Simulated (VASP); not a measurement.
# Structure of FeSi

FeSi, cubic, space group P2₁3 (No. 198), with a = 4.373 Å. This is the relaxed structure, by LDA in VASP.

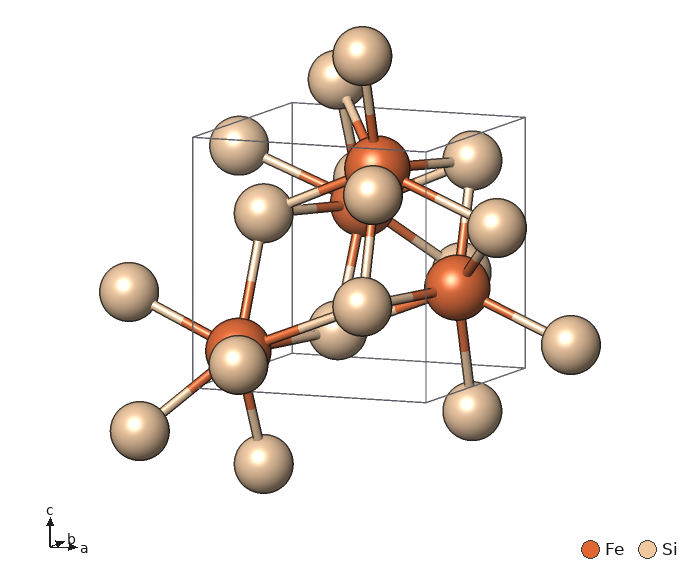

Thin lines mark the conventional cell. Atoms beyond the cell are drawn where they complete the neighbours of those inside.

Around each Fe lie seven Si, four at 2.24–2.27 Å and three at 2.45 Å. Each Si is bound to seven Fe. Taken together, the bonds run through the whole crystal in three dimensions.

With 4 formula units in a cell of 83.6 Å³ the density is 6.67 g/cm³.

Run time: 54 s on 8 MPI ranks of AMD EPYC 7R43 (Zen 3), shared host (VASP, cell relaxation, LDA, spin-polarised, FeSi, 8 atoms, k-mesh 6×6×6, cutoff 450 eV).
